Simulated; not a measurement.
# Counting the atoms in a cell of ZrRh

ZrRh (space group Pm3̄m, No. 221); a = 3.254 Å. The picture shows the structure after relaxing cell and atoms with PBEsol.

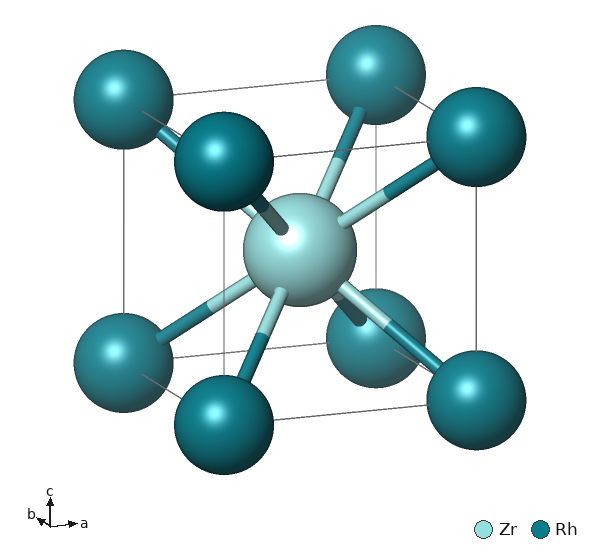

The picture shows more atoms than one cell owns: a corner is shared by eight cells, an edge by four and a face by two. That gives:

| element | place | drawn | share of each | atoms |
| --- | --- | --- | --- | --- |
| Zr | inside | 1 | 1 | 1 |
| Rh | at a corner | 8 | 1/8 | 1 |

So the cell holds 1 Zr and 1 Rh, which is one formula unit of ZrRh.

Its volume is 34.45 Å³ and the atoms in it weigh 194.13 u, so the density is 194.13 × 1.6605 / 34.45 = 9.36 g/cm³.

Measured cost: 6.6 s on 4 threads of Arm Neoverse V1, shared host (cell relaxation, PBEsol, ZrRh, 2 atoms, k-mesh 16×16×16, cutoff 420 eV).
